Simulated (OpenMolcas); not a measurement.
# SO2 (sulfur dioxide) at TPSS/def2-TZVPP

Wanted: energy and gradient of SO2 (sulfur dioxide). 

The results are computed with OpenMolcas 26.06.

**Measured values to compare with.**

From NIST CCCBDB, for the gas: dipole moment 1.63 D.

The runs below are set against these values where they give the same quantity.

### Step 1. The molecule

The species is SO2 (3 atoms), meant as a singlet with charge 0. As SMILES, `O=S=O`. The coordinates come from a PBE0-D4/def2-TZVP relaxation.

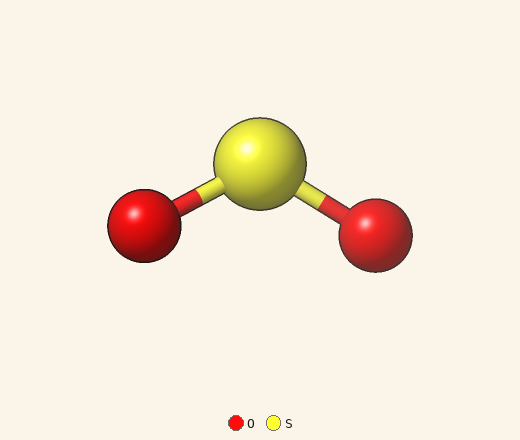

The structure, seen from a chosen angle (oxygen red, sulfur yellow).

### Step 2. Energy and forces at TPSS/def2-TZVPP

Contents of struct.xyz:

```xyz
3

O     -0.974420     0.645900    -0.459510
S      0.269520     0.357380     0.186790
O      0.704900    -1.003280     0.272720
```

Contents of run.input:

```
>>> EXPORT MOLCAS_PRINT=2
&GATEWAY
BASLIB
$CurrDir
COORD
struct.xyz
BASIS
def2-TZVPP
GROUP
NoSym
&SEWARD
GRIDINPUT
Grid=UltraFine
End of Grid
&SCF
KSDFT
2
1.0 MGGA_X_TPSS
1.0 MGGA_C_TPSS
THRESHOLDS
1e-10 1e-07 1e-07 1e-05
PRORBITALS
1 1
&ALASKA
```

The basis set def2-TZVPP is read from a file made from the Basis Set Exchange's data (not shown).

Run with:

```sh
$ export MOLCAS_MEM=1860
$ pymolcas run.input > run.log
```

The log of the run:

```text
--- Start Module: gateway ---

                                              &GATEWAY

                       available to each process: 1.9 GB of memory, 1 thread

 Basis Set     1 Label: O.DEF2-TZVPP
 Basis set is read from library:.
 basistype.tbl is not found

 Basis Set     2 Label: S.DEF2-TZVPP
 Basis set is read from library:.
 basistype.tbl is not found

 Basis Set     3 Label: O.DEF2-TZVPP
 Basis set is read from library:.
 basistype.tbl is not found

++    Symmetry information:
      ---------------------

                    Character Table for C1

                             E
                    a        1  x, y, xy, Rz, z, xz, Ry, yz, Rx, I
--

++    Basis set information:
      ----------------------

      Basis set label: O.DEF2-TZVPP.........

      Electronic valence basis set:
      ------------------
      Associated Effective Charge   8.000000 au
      Associated Actual Charge      8.000000 au
      Nuclear Model: Point charge

      Shell  nPrim  nBasis  Cartesian Spherical Contaminant
         s      11       5        X
         p       6       3        X
         d       2       2                 X
         f       1       1                 X

      Basis set label: S.DEF2-TZVPP.........

      Electronic valence basis set:
      ------------------
      Associated Effective Charge  16.000000 au
      Associated Actual Charge     16.000000 au
      Nuclear Model: Point charge

      Shell  nPrim  nBasis  Cartesian Spherical Contaminant
         s      14       5        X
         p       9       5        X
         d       3       3                 X
         f       1       1                 X

      Basis set label: O.DEF2-TZVPP.........

      Electronic valence basis set:
      ------------------
      Associated Effective Charge   8.000000 au
      Associated Actual Charge      8.000000 au
      Nuclear Model: Point charge

      Shell  nPrim  nBasis  Cartesian Spherical Contaminant
         s      11       5        X
         p       6       3        X
         d       2       2                 X
         f       1       1                 X
--

++    Molecular structure info:
      -------------------------

                    ************************************************
                    **** Cartesian Coordinates / bohr, angstrom ****
                    ************************************************

     Center  Label                x              y              z                     x              y              z
        1      O1              -1.841387       1.220574      -0.868348             -0.974420       0.645900      -0.459510
        2      S2               0.509319       0.675350       0.352982              0.269520       0.357380       0.186790
        3      O3               1.332068      -1.895924       0.515366              0.704900      -1.003280       0.272720

                    ***************************************
                    *    InterNuclear Distances / bohr    *
                    ***************************************

               1 O1            2 S2            3 O3
    1 O1       0.000000
    2 S2       2.704577        0.000000
    3 O3       4.658116        2.704577        0.000000

                    *******************************************
                    *    InterNuclear Distances / angstrom    *
                    *******************************************

               1 O1            2 S2            3 O3
    1 O1       0.000000
    2 S2       1.431200        0.000000
    3 O3       2.464969        1.431201        0.000000

                    **************************************
                    *    Valence Bond Angles / degree    *
                    **************************************
                          Atom centers                 Phi
                      1 O1       2 S2       3 O3       118.89
--

            Nuclear Potential Energy            108.39382181 au

--- Stop Module: gateway /rc=_RC_ALL_IS_WELL_ ---

--- Start Module: seward ---

                                              &SEWARD

                       available to each process: 1.9 GB of memory, 1 thread

               SEWARD will generate:
                  Multipole Moment integrals up to order  2
                  Kinetic Energy integrals
                  Nuclear Attraction integrals (point charge)
                  One-Electron Hamiltonian integrals
                  Velocity integrals
                  Orbital angular momentum around (  0.1272   0.1687   0.0882 )
                  Velocity quadrupole around (  0.1272   0.1687   0.0882 )
                  Two-Electron Repulsion integrals

                   Integrals are discarded if absolute value <: 1.00E-14
                   Integral cutoff threshold is set to       <: 1.00E-16

            Nuclear Potential Energy            108.39382181 au

      Basis set specifications :
      Symmetry species         a
      Basis functions          104

--- Stop Module: seward /rc=_RC_ALL_IS_WELL_ ---
--- Module seward spent 3 seconds ---

--- Start Module: scf ---

                                                &SCF

                       available to each process: 1.9 GB of memory, 1 thread

 ###############################################################################
 ###     Minimized-density-differences option turned off!                    ###
 ###############################################################################
++    Input section:
      --------------

      Header of the integral files:

      Cartesian coordinates in angstrom:
      -----------------------------------------------------
      No.  Label        X            Y            Z
      -----------------------------------------------------
       1   O1        -0.97442000   0.64590000  -0.45951000
       2   S2         0.26952000   0.35738000   0.18679000
       3   O3         0.70490000  -1.00328000   0.27272000
      -----------------------------------------------------
      Nuclear repulsion energy =  108.39382181
--

++    Orbital specifications:
      -----------------------

      Symmetry species               1
                                     a
      Frozen orbitals                0
      Occupied orbitals             16
      Secondary orbitals            88
      Deleted orbitals               0
      Total number of orbitals     104
      Number of basis functions    104
--

      Molecular charge                           0.000

      Numerical integration parameters
      --------------------------------
      Radial quadrature type:                         MHL
      Size of radial grid:                            99
      Lebedev angular grid:                           41
      Angular grid pruned with the crowding factor:  1.00E+10
                                 and fading factor:  1.00E+01
      Screening threshold for integral computation:   1.00E-11
      Radial quadrature accuracy:                     1.00E-25
      Maximum batch size:                             128
      AO values are stored on disk
      The same grid will be used for all iterations.

      DFT functional specifications
      -----------------------------
      Using Libxc version: 6.2.2
      Please cite the following reference:
      S. Lehtola, C. Steigemann, M. J.T. Oliveira, and M. A.L. Marques.,  SoftwareX 7, 1–5 (2018) doi:10.1016/j.softx.2017.11.002

      * Tao, Perdew, Staroverov & Scuseria
        - J. Tao, J. P. Perdew, V. N. Staroverov, and G. E. Scuseria.,  Phys. Rev. Lett. 91, 146401 (2003) doi:10.1103/PhysRevLett.91.146401
      * Tao, Perdew, Staroverov & Scuseria
        - J. Tao, J. P. Perdew, V. N. Staroverov, and G. E. Scuseria.,  Phys. Rev. Lett. 91, 146401 (2003) doi:10.1103/PhysRevLett.91.146401

++    Optimization specifications:
      ----------------------------

      SCF Algorithm: Conventional
      D(i)-D(i-1) density differences are used
      Number of density matrices in core                 5
      Maximum number of NDDO SCF iterations            400
      Maximum number of HF SCF iterations              400
      Threshold for SCF energy change             1.00E-10
      Threshold for density matrix                1.00E-07
      Threshold for Fock matrix                   1.00E-07
      Threshold for linear dependence             1.00E-09
      Threshold at which DIIS is turned on        1.50E-01
      Maximum depth in the DIIS procedure                5
      Maximum depth in the BFGS Hessian update          30
      Threshold at which QNR/C2DIIS is turned on  7.50E-02
      Threshold for Norm(delta) (QNR/C2DIIS)      1.00E-05
      All orbitals punched on: SCFORB
--

      Input vectors read from INPORB
      Orbital file label: *Guess orbitals

++ Convergence information
                                   [...]      iterations: Energy and convergence statistics

Iter     Tot. [...]      One-elec.       Two-elec.     Energy      Max Dij or  Max Fij      DNorm      TNorm      AccCon     Time
         Energy          Energy          Energy        Change      Delta Norm                                                in Sec.
   1  -547.864065643 -1009.399637012   353.141749561   0.00E+00    7.98E-01*   2.68E-01*    6.46E+00   2.13E+02   None         1.
   2  -545.424867781 -1019.991323633   366.172634044   2.44E+00*   2.32E-01*   1.69E-01*    4.38E+00   2.17E+02   EDIIS        1.
   3  -548.668950470 -1016.335581706   359.272809428  -3.24E+00*   4.78E-01*   7.54E-02*    1.58E+00   2.16E+02   EDIIS        1.
   4  -548.503531486 -1012.875479009   355.978125714   1.65E-01*   9.24E-02*   5.35E-02*    1.30E+00   2.14E+02   EDIIS        1.
   5  -548.743028389 -1013.158691086   356.021840889  -2.39E-01*   8.25E-02*   2.01E-02*    4.67E-01   2.14E+02   c2DIIS       1.
   6  -548.740722868 -1015.491053117   358.356508440   2.31E-03*   2.72E-03*   1.02E-02*    4.13E-01   2.15E+02   c2DIIS       1.
   7  -548.751899105 -1014.321363028   357.175642114  -1.12E-02*   1.05E-03*   1.00E-03*    2.13E-02   2.15E+02   QNRc2DIIS    1.
   8  -548.751900730 -1014.337269181   357.191546643  -1.62E-06*   5.62E-04*   4.16E-04*    4.12E-03   2.15E+02   QNRc2DIIS    1.
   9  -548.751901164 -1014.331718355   357.185995383  -4.34E-07*   2.55E-04*   1.96E-04*    1.66E-03   2.15E+02   QNRc2DIIS    1.
  10  -548.751901392 -1014.331832658   357.186109457  -2.29E-07*   4.05E-05*   2.71E-05*    7.31E-04   2.15E+02   QNRc2DIIS    1.
  11  -548.751901394 -1014.331830334   357.186107132  -2.05E-09*   1.94E-05*   1.27E-05*    1.17E-04   2.15E+02   QNRc2DIIS    1.
  12  -548.751901395 -1014.331830165   357.186106961  -9.75E-10*   3.08E-06    1.33E-06*    5.83E-05   2.15E+02   QNRc2DIIS    1.
  13  -548.751901395 -1014.331770050   357.186046847  -2.41E-11    5.81E-07    1.28E-06*    1.36E-05   2.15E+02   QNRc2DIIS    1.
  14  -548.751901395 -1014.331797640   357.186074436  -1.14E-12    1.09E-07    6.35E-08     3.43E-06   2.15E+02   QNRc2DIIS    1.

       Convergence after  14 Iterations
--

 *****************************************************************************************************************************
 *                                             SCF/KS-DFT Program, Final results                                             *
 *                                                       Final Results                                                       *
 *****************************************************************************************************************************

::    Total KS-DFT energy                            -548.7519013954
      One-electron energy                           -1014.3317976397
      Two-electron energy                             357.1860744361
      Nuclear repulsion energy                        108.3938218082
      Kinetic energy (interpolated)                   547.5935449551
      Virial theorem                                    1.0021153581
      Total spin, S(S+1)                                0.0000000000
      Total spin, S                                     0.0000000000
      Max non-diagonal density matrix element           0.0000000900
      Max non-diagonal Fock matrix element              0.0000000136

      All orbitals with orbital energies smaller than  E(LUMO)+0.5 are printed

++    Molecular orbitals:
      -------------------

      Title: RKS-DFT orbitals

      Molecular orbitals for symmetry species 1: a

          Orbital            1         2         3         4         5         6         7         8         9        10
          Energy          -88.5187  -18.9391  -18.9391   -7.8822   -5.8624   -5.8606   -5.8557   -1.0772   -0.9880   -0.5843
          Occ. No.          2.0000    2.0000    2.0000    2.0000    2.0000    2.0000    2.0000    2.0000    2.0000    2.0000

          Orbital           11        12        13        14        15        16        17        18        19        20
          Energy           -0.4557   -0.4469   -0.4451   -0.3437   -0.3205   -0.2946   -0.1548    0.0150    0.0411    0.2100
          Occ. No.          2.0000    2.0000    2.0000    2.0000    2.0000    2.0000    0.0000    0.0000    0.0000    0.0000

          Orbital           21        22        23        24        25
          Energy            0.2102    0.2606    0.2938    0.3015    0.3218
          Occ. No.          0.0000    0.0000    0.0000    0.0000    0.0000

--

++    Molecular charges:
      ------------------

      Mulliken charges per centre and basis function type
      ---------------------------------------------------

                O1      S2      O3
      1s       3.8458  5.8841  3.8458
      2px      1.3680  2.8955  1.5707
      2pz      1.3943  2.9713  1.4556
      2py      1.6560  2.9300  1.3920
      3d2+     0.0074  0.1597  0.0086
      3d1+     0.0088  0.0954  0.0011
      3d0      0.0060  0.0782  0.0028
      3d1-     0.0026  0.1216  0.0101
      3d2-     0.0080  0.2045  0.0102
      4f3+     0.0003  0.0142  0.0005
      4f2+     0.0003  0.0108  0.0003
      4f1+     0.0004  0.0069  0.0000
      4f0      0.0001  0.0041  0.0002
      4f1-     0.0000  0.0026  0.0002
      4f2-     0.0003  0.0063  0.0002
      4f3-     0.0004  0.0171  0.0005
      Total    8.2988 15.4024  8.2988

      N-E     -0.2988  0.5976 -0.2988

      Total electronic charge=   32.000000

      Total            charge=   -0.000000
--

++    Molecular properties:
      ---------------------

      Charge (e):
                      =   -0.0000
      Dipole Moment (debye):
      Origin of the operator (angstrom)=    0.0673    0.0893    0.0467
                   X=  8.5512E-01               Y=  1.1339E+00               Z=  5.9264E-01           Total=  1.5389E+00
      Quadrupole Moment (debye*angstrom):
      Origin of the operator (angstrom)=    0.0673    0.0893    0.0467
                  XX= -2.3888E+01              XY=  1.8824E+00              XZ= -1.5932E+00              YY= -2.4240E+01
                  YZ=  6.1936E-01              ZZ= -2.1383E+01
      In traceless form (debye*angstrom)
                  XX= -1.0771E+00              XY=  2.8236E+00              XZ= -2.3899E+00              YY= -1.6044E+00
                  YZ=  9.2904E-01              ZZ=  2.6815E+00
--

--- Stop Module: scf /rc=_RC_ALL_IS_WELL_ ---
--- Module scf spent 19 seconds ---

--- Start Module: alaska ---

                                              &ALASKA

                       available to each process: 1.9 GB of memory, 1 thread

                     Threshold for contributions to the gradient: 1.000E-07

                    ********************************************
                    * Symmetry Adapted Cartesian Displacements *
                    ********************************************

           Irreducible representation : a
           Basis function(s) of irrep: x, y, xy, Rz, z, xz, Ry, yz, Rx, I

 Basis Label        Type   Center Phase
   1   O1           x         1     1
   2   O1           y         1     1
   3   O1           z         1     1
   4   S2           x         2     1
   5   S2           y         2     1
   6   S2           z         2     1
   7   O3           x         3     1
   8   O3           y         3     1
   9   O3           z         3     1

                     No automatic utilization of translational and rotational invariance of the energy is employed.

 DFT contribution computed for a moving grid.

 Conventional ERI gradients!

 **************************************************
 *              Molecular gradients               *
 **************************************************

  Irreducible representation: a
 ------------------------------------------------------------------------------------------
                              X                       Y                       Z
 ------------------------------------------------------------------------------------------
  O1                2.42040225667886E-02   -6.63153709036024E-03    1.24620902297803E-02
  S2               -1.48509126062208E-02   -1.96914545333797E-02   -1.02923052379822E-02
  O3               -9.35310996052863E-03    2.63229916237435E-02   -2.16978499174258E-03
 ------------------------------------------------------------------------------------------

--- Stop Module: alaska /rc=_RC_ALL_IS_WELL_ ---
--- Module alaska spent 3 seconds ---

.##################.
.# Happy landing! #.
.##################.

    Timing: Wall=26.56 User=24.00 System=2.55
```

Run time: 27 s. Hardware: 1 thread of Arm Neoverse V2, shared host; peak memory 0.59 GiB.

### Step 3. Summary of results

At TPSS/def2-TZVPP:

| quantity | value |
| --- | --- |
| total energy | -548.75190 Eh |
| dipole moment | 1.54 D |
| HOMO energy | -8.02 eV |
| LUMO energy | -4.21 eV |
| HOMO–LUMO gap | 3.80 eV |
| largest force on an atom | 1.441 eV/Å |

**Reading.** The largest force is 1.44 eV/Å: the shape isn't a stationary point for this species at this level. The measured dipole moment is 1.63 D (NIST CCCBDB); the computed value is 0.09 D (6 %) too low.
